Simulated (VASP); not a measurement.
# SmSb with r2SCAN + rVV10 + U: from relaxation to properties

Aim: relax SmSb, then compute properties on the relaxed cell. The steps: magnetic order: ferromagnetic, magnetic order: antiferromagnetic, q = (0, 0, 1/2), magnetic order: antiferromagnetic, q = (1/2, 1/2, 0), the orders side by side, full relaxation (r2SCAN + rVV10 + U), second relaxation and density, ELF and potential (r2SCAN + rVV10 + U). The start is a cell from a database of measured crystal structures.

Program: VASP 6.6.1. Level of theory: r2SCAN with rVV10, DFT+U (Sm f 7 eV), spin-polarised from a ferromagnetic start (one magnetic atom a cell); plane waves and PAW (Sm, Sb), in the first sound run; inputs show where later runs differ. Results are calculated unless marked as measured.

## 1. Starting point

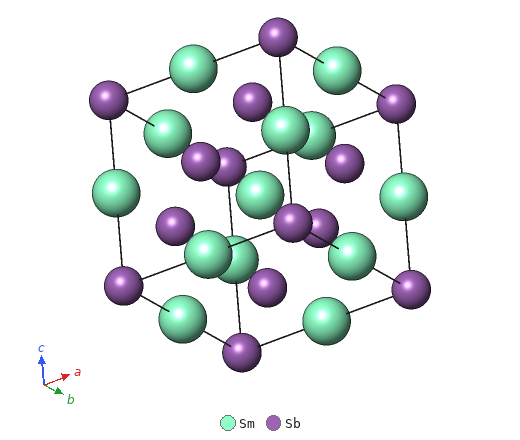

Start, viewed from a free direction; samarium green, antimony purple. This picture shows the conventional cell, with its axes. Some periodic images of atoms are drawn too.

Coordinates:

```cif
data_structure
_symmetry_space_group_name_H-M 'P 1'
_symmetry_Int_Tables_number 1
_cell_length_a 4.4321
_cell_length_b 4.4321
_cell_length_c 4.4321
_cell_angle_alpha 60.000
_cell_angle_beta 60.000
_cell_angle_gamma 60.000
_cell_volume 61.56
loop_
_atom_site_label
_atom_site_type_symbol
_atom_site_fract_x
_atom_site_fract_y
_atom_site_fract_z
_atom_site_occupancy
Sm1 Sm 0.50000 0.50000 0.50000 1
Sb2 Sb 0.00000 0.00000 0.00000 1
```

## 2. Magnetic order: ferromagnetic

The properties of a magnet depend on its order, so a few collinear patterns are compared first on the cell as listed, beginning with all moments parallel. r2SCAN adds the kinetic-energy density, costs more than a GGA and is run with LASPH. LUSE_VDW switches on a nonlocal correlation term for dispersion. A Hubbard U penalises fractional filling of the localised shell, which semilocal functionals favour.

INCAR reads:

```
SYSTEM = SmSb
PREC = Accurate
ENCUT = 450
EDIFF = 1E-06
NELM = 150
ISMEAR = 0
SIGMA = 0.05
LREAL = .FALSE.
ALGO = Normal
METAGGA = R2SCAN
LUSE_VDW = .TRUE.
IVDW_NL = 2
BPARAM = 11.95
CPARAM = 0.0093
LASPH = .TRUE.
NBANDS = 20
ISPIN = 2
MAGMOM = 5 0
LDAU = .TRUE.
LDAUTYPE = 2
LDAUL = 3 -1
LDAUU = 7 0
LDAUJ = 0 0
LDAUPRINT = 1
LMAXMIX = 6
AMIX = 0.2
BMIX = 1E-04
AMIX_MAG = 0.8
BMIX_MAG = 1E-04
LORBIT = 11
LWAVE = .FALSE.
LCHARG = .FALSE.
KPAR = 4
ISIF = 2
```

POSCAR reads:

```
SmSb
1.0
    0.0000000000      3.1340000000      3.1340000000
    3.1340000000      0.0000000000      3.1340000000
    3.1340000000      3.1340000000      0.0000000000
Sm Sb
1 1
Direct
    0.5000000000      0.5000000000      0.5000000000
    0.0000000000      0.0000000000      0.0000000000
```

KPOINTS reads:

```
Automatic mesh
0
Gamma
6 6 6
0 0 0
```

Potentials, in the order of the species: Sm and Sb (PBE family, release 64).

Command:

```console
> mpirun -np 4 vasp_std
```

The program printed:

```text
[banner, memory and clock lines left out]
running    4 mpi-ranks, on    1 nodes
 distrk:  each k-point on    1 cores,    4 groups
 distr:  one band on    1 cores,    1 groups

 POSCAR found type information on POSCAR SmSb
 POSCAR found :  2 types and       2 ions
|                                                                             |
|               ----> ADVICE to this user running VASP <----                  |
|                                                                             |
|     You have switched on vdW-DFT.                                           |
|     This routine was written and supplied by Jiri Klimes. We recommend      |
|     that you carefully read and cite the following publications:            |
|       J. Klimes, D.R. Bowler, A. Michelides                                 |
|          J. Phys.: Cond Matt. 22 022201 (2010)                              |
|       J. Klimes, D.R. Bowler, A. Michelides                                 |
|          Phys. Rev. B. 83, 195131 (2011)                                    |
|     and references therein.                                                 |
|                                                                             |

|                                                                             |
|               ----> ADVICE to this user running VASP <----                  |
|                                                                             |
|     You enforced a specific xc type in the INCAR file but a different       |
|     [... a line on the potential file left out ...]
|     I HOPE YOU KNOW WHAT YOU ARE DOING!                                     |
|                                                                             |

 LDA part: xc-table for (None), standard interpolation
 POSCAR, INCAR and KPOINTS ok, starting setup
 FFT: planning ... GRIDC
 FFT: planning ... GRID_SOFT
 FFT: planning ... GRID
 WAVECAR not read
 entering main loop
       N       E                     dE             d eps       ncg     rms          rms(c)
Total rVV10 correction in eV:      0.5691151    26.3321559
Total rVV10 correction in eV:      0.5691151    26.3321559
Total rVV10 correction in eV:      0.5691151    26.3321559
Total rVV10 correction in eV:      0.5691151    26.3321559
DAV:   1     0.884251090749E+02    0.88425E+02   -0.70991E+03  1640   0.317E+03
DAV:   2    -0.371604932704E+02   -0.12559E+03   -0.11602E+03  1736   0.330E+02
DAV:   3    -0.565378378126E+02   -0.19377E+02   -0.18982E+02  2148   0.115E+02
DAV:   4    -0.588213520267E+02   -0.22835E+01   -0.22168E+01  2528   0.316E+01
DAV:   5    -0.590291454770E+02   -0.20779E+00   -0.20650E+00  2104   0.947E+00    0.760E+01
Total rVV10 correction in eV:      0.5594037    26.3321562
Total rVV10 correction in eV:      0.5594037    26.3321562
Total rVV10 correction in eV:      0.5594037    26.3321562
Total rVV10 correction in eV:      0.5594037    26.3321562
DAV:   6    -0.638807467392E+02   -0.48516E+01   -0.44486E+01  1624   0.131E+02    0.488E+01
Total rVV10 correction in eV:      0.5723219    26.3321567
Total rVV10 correction in eV:      0.5723219    26.3321567
Total rVV10 correction in eV:      0.5723219    26.3321567
Total rVV10 correction in eV:      0.5723219    26.3321567
DAV:   7    -0.601722108528E+02    0.37085E+01   -0.55477E+00  1772   0.483E+01    0.343E+01
Total rVV10 correction in eV:      0.5803541    26.3321567
Total rVV10 correction in eV:      0.5803541    26.3321567
Total rVV10 correction in eV:      0.5803541    26.3321567
Total rVV10 correction in eV:      0.5803541    26.3321567
DAV:   8    -0.600456008334E+02    0.12661E+00   -0.89040E+00  2208   0.590E+01    0.228E+01
Total rVV10 correction in eV:      0.5796540    26.3321561
Total rVV10 correction in eV:      0.5796540    26.3321561
Total rVV10 correction in eV:      0.5796540    26.3321561
Total rVV10 correction in eV:      0.5796540    26.3321561
DAV:   9    -0.602542890392E+02   -0.20869E+00   -0.74332E-01  2300   0.151E+01    0.204E+01
Total rVV10 correction in eV:      0.5826002    26.3321561
Total rVV10 correction in eV:      0.5826002    26.3321561
Total rVV10 correction in eV:      0.5826002    26.3321561
Total rVV10 correction in eV:      0.5826002    26.3321561
DAV:  10    -0.619408610627E+02   -0.16866E+01   -0.22706E+00  2200   0.461E+01    0.139E+01
Total rVV10 correction in eV:      0.5865346    26.3321561
Total rVV10 correction in eV:      0.5865346    26.3321561
Total rVV10 correction in eV:      0.5865346    26.3321561
Total rVV10 correction in eV:      0.5865346    26.3321561
DAV:  11    -0.621494172817E+02   -0.20856E+00   -0.21282E-01  2168   0.103E+01    0.115E+01
Total rVV10 correction in eV:      0.5932797    26.3321561
Total rVV10 correction in eV:      0.5932797    26.3321561
Total rVV10 correction in eV:      0.5932797    26.3321561
Total rVV10 correction in eV:      0.5932797    26.3321561
DAV:  12    -0.625573556096E+02   -0.40794E+00   -0.71045E-01  1852   0.168E+01    0.101E+01
Total rVV10 correction in eV:      0.5978876    26.3321560
Total rVV10 correction in eV:      0.5978876    26.3321560
Total rVV10 correction in eV:      0.5978876    26.3321560
Total rVV10 correction in eV:      0.5978876    26.3321560
DAV:  13    -0.623493480439E+02    0.20801E+00   -0.25891E-01  1972   0.229E+01    0.781E+00
Total rVV10 correction in eV:      0.5986087    26.3321560
Total rVV10 correction in eV:      0.5986087    26.3321560
Total rVV10 correction in eV:      0.5986087    26.3321560
Total rVV10 correction in eV:      0.5986087    26.3321560
DAV:  14    -0.622194063253E+02    0.12994E+00   -0.83758E-01  2092   0.141E+01    0.406E+00
Total rVV10 correction in eV:      0.5985058    26.3321561
Total rVV10 correction in eV:      0.5985058    26.3321561
Total rVV10 correction in eV:      0.5985058    26.3321561
Total rVV10 correction in eV:      0.5985058    26.3321561
DAV:  15    -0.623770667585E+02   -0.15766E+00   -0.78336E-02  2368   0.366E+00    0.379E+00
Total rVV10 correction in eV:      0.5983853    26.3321561
Total rVV10 correction in eV:      0.5983853    26.3321561
Total rVV10 correction in eV:      0.5983853    26.3321561
Total rVV10 correction in eV:      0.5983853    26.3321561
DAV:  16    -0.624694832999E+02   -0.92417E-01   -0.20343E-02  2072   0.370E+00    0.258E+00
Total rVV10 correction in eV:      0.5968084    26.3321561
Total rVV10 correction in eV:      0.5968084    26.3321561
Total rVV10 correction in eV:      0.5968084    26.3321561
Total rVV10 correction in eV:      0.5968084    26.3321561
DAV:  17    -0.625561910536E+02   -0.86708E-01   -0.54735E-02  2048   0.676E+00    0.110E+00
Total rVV10 correction in eV:      0.5962439    26.3321561
Total rVV10 correction in eV:      0.5962439    26.3321561
Total rVV10 correction in eV:      0.5962439    26.3321561
Total rVV10 correction in eV:      0.5962439    26.3321561
DAV:  18    -0.625740684741E+02   -0.17877E-01   -0.16700E-02  2380   0.262E+00    0.580E-01
Total rVV10 correction in eV:      0.5962170    26.3321561
Total rVV10 correction in eV:      0.5962170    26.3321561
Total rVV10 correction in eV:      0.5962170    26.3321561
Total rVV10 correction in eV:      0.5962170    26.3321561
DAV:  19    -0.625750707207E+02   -0.10022E-02   -0.24497E-03  2356   0.379E-01    0.654E-01
Total rVV10 correction in eV:      0.5961844    26.3321561
Total rVV10 correction in eV:      0.5961844    26.3321561
Total rVV10 correction in eV:      0.5961844    26.3321561
Total rVV10 correction in eV:      0.5961844    26.3321561
DAV:  20    -0.625743553382E+02    0.71538E-03   -0.49018E-04  2104   0.578E-01    0.685E-01
Total rVV10 correction in eV:      0.5961326    26.3321561
Total rVV10 correction in eV:      0.5961326    26.3321561
Total rVV10 correction in eV:      0.5961326    26.3321561
Total rVV10 correction in eV:      0.5961326    26.3321561
DAV:  21    -0.625754505228E+02   -0.10952E-02   -0.69925E-05  2340   0.212E-01    0.690E-01
Total rVV10 correction in eV:      0.5960939    26.3321561
Total rVV10 correction in eV:      0.5960939    26.3321561
Total rVV10 correction in eV:      0.5960939    26.3321561
Total rVV10 correction in eV:      0.5960939    26.3321561
DAV:  22    -0.625787695615E+02   -0.33190E-02   -0.11693E-03  2124   0.805E-01    0.949E-01
Total rVV10 correction in eV:      0.5960174    26.3321561
Total rVV10 correction in eV:      0.5960174    26.3321561
Total rVV10 correction in eV:      0.5960174    26.3321561
Total rVV10 correction in eV:      0.5960174    26.3321561
DAV:  23    -0.625811006694E+02   -0.23311E-02   -0.59707E-04  2128   0.895E-01    0.109E+00
Total rVV10 correction in eV:      0.5960174    26.3321561
Total rVV10 correction in eV:      0.5960174    26.3321561
Total rVV10 correction in eV:      0.5960174    26.3321561
Total rVV10 correction in eV:      0.5960174    26.3321561
DAV:  24    -0.625812841679E+02   -0.18350E-03   -0.11428E-04  2368   0.128E-01    0.119E+00
Total rVV10 correction in eV:      0.5959524    26.3321561
Total rVV10 correction in eV:      0.5959524    26.3321561
Total rVV10 correction in eV:      0.5959524    26.3321561
Total rVV10 correction in eV:      0.5959524    26.3321561
DAV:  25    -0.625819408380E+02   -0.65667E-03   -0.15670E-04  1996   0.352E-01    0.801E-01
Total rVV10 correction in eV:      0.5959354    26.3321561
Total rVV10 correction in eV:      0.5959354    26.3321561
Total rVV10 correction in eV:      0.5959354    26.3321561
Total rVV10 correction in eV:      0.5959354    26.3321561
DAV:  26    -0.625821362687E+02   -0.19543E-03   -0.20149E-04  2060   0.260E-01    0.500E-01
Total rVV10 correction in eV:      0.5959635    26.3321561
Total rVV10 correction in eV:      0.5959635    26.3321561
Total rVV10 correction in eV:      0.5959635    26.3321561
Total rVV10 correction in eV:      0.5959635    26.3321561
DAV:  27    -0.625832857920E+02   -0.11495E-02   -0.38729E-04  1972   0.776E-01    0.425E-01
Total rVV10 correction in eV:      0.5960065    26.3321561
Total rVV10 correction in eV:      0.5960065    26.3321561
Total rVV10 correction in eV:      0.5960065    26.3321561
Total rVV10 correction in eV:      0.5960065    26.3321561
DAV:  28    -0.625839618955E+02   -0.67610E-03   -0.60493E-04  2284   0.832E-01    0.295E-01
Total rVV10 correction in eV:      0.5960502    26.3321561
Total rVV10 correction in eV:      0.5960502    26.3321561
Total rVV10 correction in eV:      0.5960502    26.3321561
Total rVV10 correction in eV:      0.5960502    26.3321561
DAV:  29    -0.625842593228E+02   -0.29743E-03   -0.33305E-04  2348   0.543E-01    0.232E-01
Total rVV10 correction in eV:      0.5960407    26.3321561
Total rVV10 correction in eV:      0.5960407    26.3321561
Total rVV10 correction in eV:      0.5960407    26.3321561
Total rVV10 correction in eV:      0.5960407    26.3321561
DAV:  30    -0.625845109885E+02   -0.25167E-03   -0.64218E-04  1916   0.961E-01    0.181E-01
Total rVV10 correction in eV:      0.5960059    26.3321561
Total rVV10 correction in eV:      0.5960059    26.3321561
Total rVV10 correction in eV:      0.5960059    26.3321561
Total rVV10 correction in eV:      0.5960059    26.3321561
DAV:  31    -0.625845117822E+02   -0.79375E-06   -0.26757E-04  2212   0.450E-01    0.668E-02
Total rVV10 correction in eV:      0.5960156    26.3321561
Total rVV10 correction in eV:      0.5960156    26.3321561
Total rVV10 correction in eV:      0.5960156    26.3321561
Total rVV10 correction in eV:      0.5960156    26.3321561
DAV:  32    -0.625845398121E+02   -0.28030E-04   -0.27061E-05  2324   0.144E-01    0.922E-02
Total rVV10 correction in eV:      0.5960350    26.3321561
Total rVV10 correction in eV:      0.5960350    26.3321561
Total rVV10 correction in eV:      0.5960350    26.3321561
Total rVV10 correction in eV:      0.5960350    26.3321561
DAV:  33    -0.625845504113E+02   -0.10599E-04   -0.16057E-05  2224   0.131E-01    0.433E-02
Total rVV10 correction in eV:      0.5960505    26.3321561
Total rVV10 correction in eV:      0.5960505    26.3321561
Total rVV10 correction in eV:      0.5960505    26.3321561
Total rVV10 correction in eV:      0.5960505    26.3321561
DAV:  34    -0.625845513314E+02   -0.92016E-06   -0.61406E-06  1800   0.208E-02
Total rVV10 correction in eV:      0.5960623    26.3321561
Total rVV10 correction in eV:      0.5960623    26.3321561
Total rVV10 correction in eV:      0.5960623    26.3321561
Total rVV10 correction in eV:      0.5960623    26.3321561
Total rVV10 correction in eV:      0.5960475    26.3321561
Total rVV10 correction in eV:      0.5960475    26.3321561
Total rVV10 correction in eV:      0.5960475    26.3321561
Total rVV10 correction in eV:      0.5960475    26.3321561
   1 F= -.62584551E+02 E0= -.62582027E+02  d E =-.504895E-02  mag=     5.7865
```

Wall time 2.8 min (4 MPI ranks of Intel Xeon Platinum 8488C (Sapphire Rapids), shared host); peak memory 1.4 GiB; 11 min of CPU time.

Lines that name or quote the potential files are left out of all logs, and their timing lines are given in words.

(Continued in part 2 of 11.)

[Lines on the potential files, build, host, timing and source positions are cut from VASP's logs without a mark.]

[Logs are printed without paths, hosts, clocks, repeated set-up lines and the standing remarks that a program may print on its own settings, such as how far it seeks lower states.]

[Hosts, paths, dates, database ids (printed as entryN), source tags and the programs' standing remarks are cut or masked in the printed files.]

[A measured line is paired with the nearest computed mode of its activity, which favours agreement.]

[In band tables of VASP the shares of atoms and orbitals are scaled to a sum of 1 inside the atoms' spheres.]
